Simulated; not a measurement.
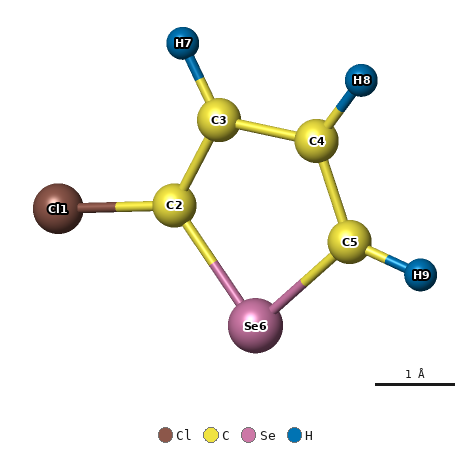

The structure as given in the input (ball-and-stick view, seen at an oblique angle; atoms are numbered from 1 in the order of the input).

## Molecular dynamics of C4H3ClSe

System: C4H3ClSe.
Method: RKS PBE-d4/def2-SVP.

The geometry comes from this level: PBE0-D4/def2-TZVP. Figures and captions count atoms from 1; the log counts them from 0 in places.

The input
```yaml
crystal:
  periodic: [false, false, false]
  atoms:
    - {symbol: Cl, position_ang: [2.122086, -0.006502, -2.141142]}
    - {symbol: C, position_ang: [0.886539, 0.134378, -0.975520]}
    - {symbol: C, position_ang: [0.539489, -0.798033, -0.053316]}
    - {symbol: C, position_ang: [-0.533712, -0.403337, 0.792476]}
    - {symbol: C, position_ang: [-1.039970, 0.831130, 0.549979]}
    - {symbol: Se, position_ang: [-0.161805, 1.667679, -0.851637]}
    - {symbol: H, position_ang: [1.043343, -1.752771, 0.020431]}
    - {symbol: H, position_ang: [-0.919164, -1.044720, 1.575482]}
    - {symbol: H, position_ang: [-1.848305, 1.325974, 1.066147]}
basis:
  gaussian: {orbitals: def2-SVP}
hamiltonian: {xc: {name: PBE}, dispersion: d4}
md: {timestep: 2 fs, n_steps: 30, ensemble: nvt_langevin, temperature: 500, initial_velocities: maxwell_boltzmann, friction: 0.01, seed: 509}
```

Hardware: 4 threads of Intel Xeon, 15 GiB of memory available, shared host.

Run as:
```bash
dft run in.yaml --threads 4 --pin off --events-out ev --progress --plain --max-ram 10444MiB
```

What the program printed
```
Functional definition: PBE
  name "PBE"
  cite "Perdew, Burke & Ernzerhof, Phys. Rev. Lett. 77, 3865 (1996) doi:10.1103/PhysRevLett.77.3865"
  parent pbe
  parameter kappa = 0.804
  parameter beta = 0.06672455060314922
  exchange = pbe_x(kappa = kappa, mu = beta*pi^2/3)
  correlation = pbe_c(beta = beta)
1347 factors; their error is unknown
mean field evaluation 1: about -82014.8915 eV, gradient 8.3e1 eV
mean field evaluation 2: about -81903.5309 eV, gradient 1.9e2 eV
mean field evaluation 4: about -82027.9315 eV, gradient 4.6e1 eV
mean field evaluation 8: about -82033.3742 eV, gradient 3.3e-1 eV
mean field evaluation 16: about -82033.2233 eV, gradient 1.7e-3 eV
mean field -82033.22328842 eV, -3014.6653517337 hartree, gradient 2.3e-5 eV, S^2 0.000000; 0 other end points of the search recorded, 0 dependent functions left out
the calculation of the forces begins
reference -82033.22331763 eV, -3014.6653528069 hartree; 39, 39 occupied and 82, 82 virtual orbitals, 1347 factors
md step     0: t =     0.00 fs  T =   444.4 K  F+E_penalty+E_count = -82033.53663605 eV  E_kin = 0.517040 eV  (32 SCF iters)
these checks for a lower state are left out or cut short: starts, cluster_reference, orbital_swaps, neighbouring_geometries, increment
1347 factors; their error is unknown
mean field -82032.96372031 eV, -3014.6558127816 hartree, gradient 2.0e-5 eV, S^2 0.000000; 0 other end points of the search recorded, 0 dependent functions left out
the calculation of the forces begins
reference -82032.96374930 eV, -3014.6558138467 hartree; 39, 39 occupied and 82, 82 virtual orbitals, 1347 factors
md step     1: t =     2.00 fs  T =   301.4 K  F+E_penalty+E_count = -82033.27793126 eV  E_kin = 0.350605 eV  (33 SCF iters, 5 dispersion substeps)
[... from here on the SCF iterations and repeated set-up lines of each step are left out, up to the last step ...]
md step     2: t =     4.00 fs  T =   319.5 K  F+E_penalty+E_count = -82033.37012656 eV  E_kin = 0.371712 eV  (33 SCF iters, 5 dispersion substeps)
md step     3: t =     6.00 fs  T =   194.0 K  F+E_penalty+E_count = -82033.19133946 eV  E_kin = 0.225699 eV  (33 SCF iters, 5 dispersion substeps)
md step     4: t =     8.00 fs  T =   189.2 K  F+E_penalty+E_count = -82033.19111026 eV  E_kin = 0.220094 eV  (34 SCF iters, 5 dispersion substeps)
md step     5: t =    10.00 fs  T =   238.3 K  F+E_penalty+E_count = -82033.28163062 eV  E_kin = 0.277175 eV  (33 SCF iters, 5 dispersion substeps)
md step     6: t =    12.00 fs  T =   170.5 K  F+E_penalty+E_count = -82033.17777572 eV  E_kin = 0.198336 eV  (34 SCF iters, 5 dispersion substeps)
md step     7: t =    14.00 fs  T =   266.8 K  F+E_penalty+E_count = -82033.31230528 eV  E_kin = 0.310324 eV  (33 SCF iters, 5 dispersion substeps)
md step     8: t =    16.00 fs  T =   268.9 K  F+E_penalty+E_count = -82033.24581270 eV  E_kin = 0.312811 eV  (33 SCF iters, 5 dispersion substeps)
md step     9: t =    18.00 fs  T =   329.3 K  F+E_penalty+E_count = -82033.30700000 eV  E_kin = 0.383076 eV  (33 SCF iters, 5 dispersion substeps)
md step    10: t =    20.00 fs  T =   489.4 K  F+E_penalty+E_count = -82033.42388128 eV  E_kin = 0.569369 eV  (33 SCF iters, 5 dispersion substeps)
md step    11: t =    22.00 fs  T =   448.2 K  F+E_penalty+E_count = -82033.31060746 eV  E_kin = 0.521405 eV  (33 SCF iters, 5 dispersion substeps)
md step    12: t =    24.00 fs  T =   565.4 K  F+E_penalty+E_count = -82033.40113444 eV  E_kin = 0.657768 eV  (33 SCF iters, 5 dispersion substeps)
md step    13: t =    26.00 fs  T =   437.7 K  F+E_penalty+E_count = -82033.20693764 eV  E_kin = 0.509200 eV  (33 SCF iters, 5 dispersion substeps)
md step    14: t =    28.00 fs  T =   410.7 K  F+E_penalty+E_count = -82033.23600759 eV  E_kin = 0.477745 eV  (33 SCF iters, 5 dispersion substeps)
md step    15: t =    30.00 fs  T =   457.7 K  F+E_penalty+E_count = -82033.30051849 eV  E_kin = 0.532441 eV  (34 SCF iters, 5 dispersion substeps)
md step    16: t =    32.00 fs  T =   347.8 K  F+E_penalty+E_count = -82033.13150483 eV  E_kin = 0.404631 eV  (33 SCF iters, 5 dispersion substeps)
md step    17: t =    34.00 fs  T =   439.2 K  F+E_penalty+E_count = -82033.25450700 eV  E_kin = 0.510915 eV  (34 SCF iters, 5 dispersion substeps)
md step    18: t =    36.00 fs  T =   275.5 K  F+E_penalty+E_count = -82032.98691555 eV  E_kin = 0.320449 eV  (33 SCF iters, 5 dispersion substeps)
md step    19: t =    38.00 fs  T =   303.2 K  F+E_penalty+E_count = -82033.01785477 eV  E_kin = 0.352763 eV  (34 SCF iters, 5 dispersion substeps)
md step    20: t =    40.00 fs  T =   338.0 K  F+E_penalty+E_count = -82033.08637589 eV  E_kin = 0.393179 eV  (34 SCF iters, 5 dispersion substeps)
md step    21: t =    42.00 fs  T =   221.8 K  F+E_penalty+E_count = -82032.80114533 eV  E_kin = 0.258057 eV  (35 SCF iters, 5 dispersion substeps)
md step    22: t =    44.00 fs  T =   398.9 K  F+E_penalty+E_count = -82033.12542488 eV  E_kin = 0.464113 eV  (33 SCF iters, 5 dispersion substeps)
md step    23: t =    46.00 fs  T =   274.0 K  F+E_penalty+E_count = -82032.89630502 eV  E_kin = 0.318760 eV  (34 SCF iters, 5 dispersion substeps)
md step    24: t =    48.00 fs  T =   379.6 K  F+E_penalty+E_count = -82033.00507089 eV  E_kin = 0.441622 eV  (34 SCF iters, 5 dispersion substeps)
md step    25: t =    50.00 fs  T =   426.0 K  F+E_penalty+E_count = -82033.12715903 eV  E_kin = 0.495597 eV  (34 SCF iters, 5 dispersion substeps)
md step    26: t =    52.00 fs  T =   283.3 K  F+E_penalty+E_count = -82032.84318169 eV  E_kin = 0.329612 eV  (33 SCF iters, 5 dispersion substeps)
md step    27: t =    54.00 fs  T =   522.4 K  F+E_penalty+E_count = -82033.19083656 eV  E_kin = 0.607742 eV  (32 SCF iters, 5 dispersion substeps)
md step    28: t =    56.00 fs  T =   363.9 K  F+E_penalty+E_count = -82032.93958400 eV  E_kin = 0.423356 eV  (33 SCF iters, 5 dispersion substeps)
md step    29: t =    58.00 fs  T =   455.2 K  F+E_penalty+E_count = -82033.10453497 eV  E_kin = 0.529576 eV  (32 SCF iters, 5 dispersion substeps)
these checks for a lower state are left out or cut short: starts, cluster_reference, orbital_swaps, neighbouring_geometries, increment
1347 factors; their error is unknown
mean field -82032.92359120 eV, -3014.6543380638 hartree, gradient 1.3e-5 eV, S^2 0.000000; 0 other end points of the search recorded, 0 dependent functions left out
the calculation of the forces begins
reference -82032.92362089 eV, -3014.6543391550 hartree; 39, 39 occupied and 82, 82 virtual orbitals, 1347 factors
1347 factors; their error is unknown
mean field evaluation 256: about -82032.9236 eV, gradient 1.6e-5 eV
mean field -82032.92359120 eV, -3014.6543380638 hartree, gradient 1.6e-5 eV, S^2 0.000000; 1 other end points of the search recorded, 0 dependent functions left out
the calculation of the forces begins
reference -82032.92362089 eV, -3014.6543391550 hartree; 39, 39 occupied and 82, 82 virtual orbitals, 1347 factors
md step    30: t =    60.00 fs  T =   524.5 K  F+E_penalty+E_count = -82033.23194080 eV  E_kin = 0.610173 eV  (33 SCF iters, 5 dispersion substeps)
```

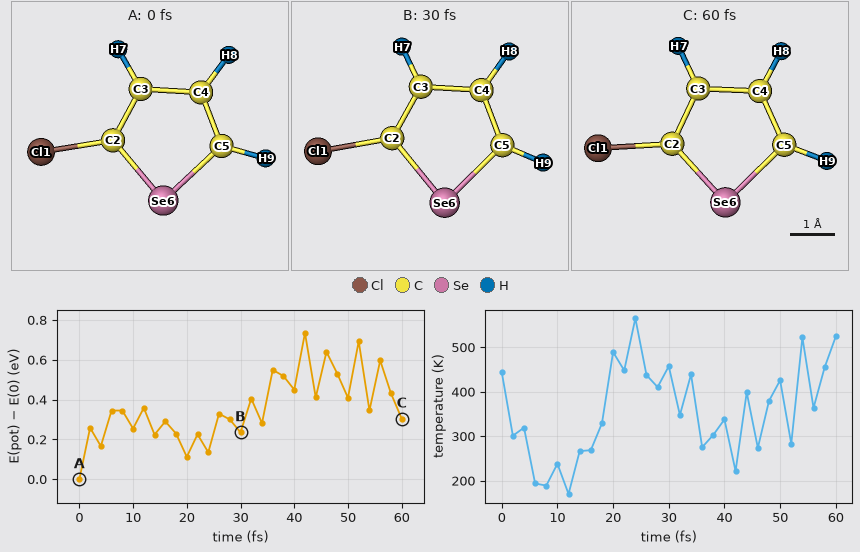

Frames of the molecular dynamics (ball-and-stick, seen at a tilt) above the curves, on which the letters mark them. The trajectory kept here has 31 frames over 60 fs. The temperature starts at 444 K, ranges from 170 to 565 K and averages 376 K over the second half. The potential energy ends 0.305 eV above its first value. After an unweighted best fit of the last frame on the first, the root-mean-square displacement is 0.10 Å, and H8 has moved furthest (0.15 Å).

```
Total energy: -82033.23197050 eV, -3014.6656707940 hartree
Atom 0 at     2.166981    -0.157556    -2.255456 Å, force    -0.340377     0.664609    -0.039527 eV/Å
Atom 1 at     0.941934     0.212851    -1.072513 Å, force     0.688780    -1.879253     1.104061 eV/Å
Atom 2 at     0.726978    -0.714675    -0.024825 Å, force    -1.177991     1.447193    -0.425272 eV/Å
Atom 3 at    -0.354612    -0.325962     0.843349 Å, force     0.751201     2.196723    -1.249879 eV/Å
Atom 4 at    -0.911067     0.949639     0.647193 Å, force     1.666113    -1.517701    -1.471026 eV/Å
Atom 5 at    -0.132271     1.748481    -0.905427 Å, force    -0.031491    -0.364876     0.160593 eV/Å
Atom 6 at     1.252324    -1.657441     0.197980 Å, force     0.181285     0.164992    -0.554157 eV/Å
Atom 7 at    -0.529361    -0.958914     1.660875 Å, force    -0.880959    -1.025959     1.675798 eV/Å
Atom 8 at    -1.718960     1.500233     1.073134 Å, force    -0.856561     0.314272     0.799409 eV/Å
Dipole moment:    -0.165844     0.036328     0.194388 e Å
```

Trajectory as extended XYZ (Å, eV, eV/Å), 11 of the 31 frames kept, from step=0 to step=30
```
9
Properties=species:S:1:pos:R:3:forces:R:3 step=0 time_fs=0.0 energy=-82033.53664 temperature=444.4
Cl    2.1221   -0.0065   -2.1411    0.3959  -0.0218  -0.3878
C     0.8865    0.1344   -0.9755    0.2939   0.3624  -0.5195
C     0.5395   -0.7980   -0.0533   -0.2171  -0.4618   0.5025
C    -0.5337   -0.4033    0.7925    0.2421  -0.5420   0.0864
C    -1.0400    0.8311    0.5500   -0.1782   0.5207  -0.1380
Se   -0.1618    1.6677   -0.8516   -0.1139   0.7155  -0.3225
H     1.0433   -1.7528    0.0204    0.2797  -0.5251   0.0380
H    -0.9192   -1.0447    1.5755   -0.2160  -0.3587   0.4384
H    -1.8483    1.3260    1.0661   -0.4863   0.3109   0.3024
9
Properties=species:S:1:pos:R:3:forces:R:3 step=3 time_fs=6.0 energy=-82033.19134 temperature=194.0
Cl    2.1178   -0.0198   -2.1338    0.0572   0.3029  -0.1627
C     0.8722    0.1831   -0.9399    1.9944  -0.4149  -2.3346
C     0.5426   -0.8051   -0.1042   -0.2685  -1.1834   2.3109
C    -0.4522   -0.3707    0.8044   -2.3873  -1.1770   1.4794
C    -1.0589    0.8356    0.5411   -1.2853   0.7027   1.3244
Se   -0.1585    1.6662   -0.8555   -0.8597   1.7407  -0.2507
H     1.0320   -1.7782    0.0327    0.1805   0.0706  -0.3593
H    -0.9440   -1.0205    1.6141    0.8991   0.5532  -0.9238
H    -1.9684    1.2883    1.1188    1.6695  -0.5948  -1.0838
9
Properties=species:S:1:pos:R:3:forces:R:3 step=6 time_fs=12.0 energy=-82033.17778 temperature=170.5
Cl    2.1173   -0.0380   -2.1340    0.6504   0.3321  -0.7790
C     0.9127    0.2034   -0.9638    0.1740  -1.9983   0.0414
C     0.5513   -0.8272   -0.1036    0.3941   0.9047   1.1665
C    -0.4268   -0.3584    0.8421   -0.6424   0.6703  -1.8576
C    -1.0651    0.8599    0.5590    3.3366  -2.3044  -0.9180
Se   -0.1554    1.6757   -0.8536   -0.8404   1.4110  -0.1162
H     1.1176   -1.7919   -0.0322   -0.4442   0.6222  -0.0908
H    -0.8222   -0.9902    1.5896   -0.5591  -1.0310   1.3403
H    -1.8854    1.1998    1.0835   -2.0690   1.3934   1.2134
9
Properties=species:S:1:pos:R:3:forces:R:3 step=9 time_fs=18.0 energy=-82033.30700 temperature=329.3
Cl    2.1179   -0.0554   -2.1526    0.9694   0.1025  -1.0438
C     0.9456    0.1640   -0.9812   -1.3665  -0.6884   1.1200
C     0.5730   -0.8224   -0.0600    0.3091   2.1961  -0.2597
C    -0.4275   -0.3410    0.8556   -0.5813  -2.2425   0.9190
C    -1.0327    0.8603    0.5818   -1.0031   0.6846   0.8065
Se   -0.1540    1.6944   -0.8504   -0.0608   0.2283  -0.2129
H     1.1631   -1.7326   -0.0670   -0.0690  -0.6020   0.4143
H    -0.7551   -1.0395    1.7037    0.1528   0.9515  -0.8967
H    -1.9520    1.3287    1.1199    1.6493  -0.6301  -0.8467
9
Properties=species:S:1:pos:R:3:forces:R:3 step=12 time_fs=24.0 energy=-82033.40113 temperature=565.4
Cl    2.1254   -0.0725   -2.1944    0.3112  -0.0688  -0.3060
C     0.9445    0.0988   -0.9851   -0.6972   1.6812  -0.2610
C     0.6073   -0.7787   -0.0086    0.3057  -1.3801   0.3008
C    -0.4471   -0.3599    0.8717    0.4156   0.1682  -0.5261
C    -0.9970    0.8617    0.6092   -0.7121   1.5726  -0.3484
Se   -0.1513    1.7160   -0.8500    0.5281  -0.9991  -0.1053
H     1.1136   -1.7874    0.0123   -0.4454   0.7802   0.2639
H    -0.7218   -0.9737    1.6997   -0.5638  -0.7000   0.9192
H    -1.8481    1.4866    1.0275    0.8579  -1.0541   0.0628
9
Properties=species:S:1:pos:R:3:forces:R:3 step=15 time_fs=30.0 energy=-82033.30052 temperature=457.7
Cl    2.1410   -0.0848   -2.2411   -0.6515  -0.0457   0.6936
C     0.9131    0.0692   -0.9911    0.3815   1.6419  -0.7173
C     0.6392   -0.7701    0.0518   -0.6881  -0.0687  -0.6107
C    -0.4471   -0.3903    0.8804   -0.4979   1.6587   0.4047
C    -0.9603    0.8801    0.6160    1.5260  -1.1277  -1.0618
Se   -0.1510    1.7369   -0.8611    0.7650  -1.7826   0.1152
H     1.0379   -1.7585    0.1422    0.7951  -0.9134   0.0006
H    -0.7748   -1.0069    1.7300   -0.1136   0.0153  -0.0446
H    -1.7038    1.4810    1.0476   -1.5166   0.6224   1.2202
9
Properties=species:S:1:pos:R:3:forces:R:3 step=18 time_fs=36.0 energy=-82032.98692 temperature=275.5
Cl    2.1557   -0.1013   -2.2733   -1.0407   0.1254   1.0653
C     0.8995    0.0772   -1.0117    0.5375  -0.1829   0.7491
C     0.6559   -0.7990    0.0883   -0.1474   0.5647  -1.9790
C    -0.4570   -0.3777    0.8983    0.5347   0.1091   0.2750
C    -0.9061    0.9024    0.6093   -3.0811   0.7071   2.4920
Se   -0.1519    1.7527   -0.8723    0.7832  -1.7862   0.1804
H     1.1581   -1.7920    0.2090   -0.1758   0.6427  -0.1985
H    -0.8542   -1.0493    1.7203    0.2640   0.8558  -0.6540
H    -1.8220    1.4037    1.2734    2.3255  -1.0358  -1.9304
9
Properties=species:S:1:pos:R:3:forces:R:3 step=21 time_fs=42.0 energy=-82032.80115 temperature=221.8
Cl    2.1696   -0.1259   -2.2844   -1.1525   0.2470   1.1834
C     0.9056    0.0789   -1.0225    0.2632  -0.1926   0.9230
C     0.6644   -0.8038    0.0790    0.2797   1.3253  -2.0151
C    -0.4459   -0.3592    0.9093    2.0507   0.8495  -1.8604
C    -0.8979    0.9178    0.6507    3.6725  -2.3818  -2.7943
Se   -0.1507    1.7634   -0.8825    0.5590  -1.9687   0.6275
H     1.3552   -1.6815    0.1915   -0.8318   0.3414   0.0527
H    -0.8830   -0.9950    1.6346   -0.5530  -0.7336   1.2841
H    -1.6549    1.2269    1.1984   -4.2879   2.5135   2.5991
9
Properties=species:S:1:pos:R:3:forces:R:3 step=24 time_fs=48.0 energy=-82033.00507 temperature=379.6
Cl    2.1753   -0.1435   -2.2810   -1.1714   0.3165   1.1999
C     0.9067    0.0801   -1.0118    0.7610   1.7173  -1.5433
C     0.6883   -0.7612    0.0296   -0.5798   0.4807  -0.0493
C    -0.3942   -0.3460    0.8817   -0.5613  -0.6226   1.2103
C    -0.8995    0.9023    0.6785   -2.1086   1.9449  -0.0356
Se   -0.1485    1.7676   -0.8935    0.4200  -1.9393   0.7521
H     1.3904   -1.5652    0.1556    0.1143  -1.0491   0.2786
H    -0.9214   -0.9706    1.6671    0.9134   0.2873  -0.5635
H    -1.8517    1.4017    1.2275    2.2123  -1.1356  -1.2493
9
Properties=species:S:1:pos:R:3:forces:R:3 step=27 time_fs=54.0 energy=-82033.19084 temperature=522.4
Cl    2.1778   -0.1536   -2.2724   -1.0015   0.4964   0.8465
C     0.9135    0.1322   -1.0322    1.1254   1.1201  -1.5466
C     0.7104   -0.7219   -0.0038   -0.0672  -1.1792   0.8393
C    -0.3703   -0.3385    0.8541   -0.7381   0.1274   1.6451
C    -0.9114    0.9177    0.6868   -0.3935   1.2962  -1.5555
Se   -0.1449    1.7628   -0.8994    0.3997  -1.5217   0.5112
H     1.3545   -1.6278    0.1886   -0.6697   0.6184  -0.3466
H    -0.7446   -0.9823    1.6990    0.3871   0.3077  -0.5828
H    -1.7934    1.5469    1.0444    0.9578  -1.2652   0.1894
9
Properties=species:S:1:pos:R:3:forces:R:3 step=30 time_fs=60.0 energy=-82033.23194 temperature=524.5
Cl    2.1670   -0.1576   -2.2555   -0.3404   0.6646  -0.0395
C     0.9419    0.2129   -1.0725    0.6888  -1.8793   1.1041
C     0.7270   -0.7147   -0.0248   -1.1780   1.4472  -0.4253
C    -0.3546   -0.3260    0.8433    0.7512   2.1967  -1.2499
C    -0.9111    0.9496    0.6472    1.6661  -1.5177  -1.4710
Se   -0.1323    1.7485   -0.9054   -0.0315  -0.3649   0.1606
H     1.2523   -1.6574    0.1980    0.1813   0.1650  -0.5542
H    -0.5294   -0.9589    1.6609   -0.8810  -1.0260   1.6758
H    -1.7190    1.5002    1.0731   -0.8566   0.3143   0.7994
```

Key numbers

| quantity | value |
| --- | --- |
| outcome | finished |
| mean temperature over the second half | 376 K |
| trajectory | 30 steps, 60 fs |
| ensemble | nvt_langevin |
| temperature in the input | 500 K |
| time step | 2 fs |
| potential energy (last step) | −82033.2320 eV |
| mean-field energy (last step) | −82032.9236 eV |
| dispersion energy (last step) | −0.3083 eV |
| SCF solution under orbital rotations (last step) | stable |
| largest force (length of the vector) (last step) | 2.691 eV/Å |
| dipole moment (last step) | 1.24 D |
| wall time | 21 s (CPU time 77 s) |
| peak memory | 0.2 GiB |

So short a trajectory is not equilibrated. The logged temperature at the start can lie below the typed one, since it is counted over all degrees of freedom.
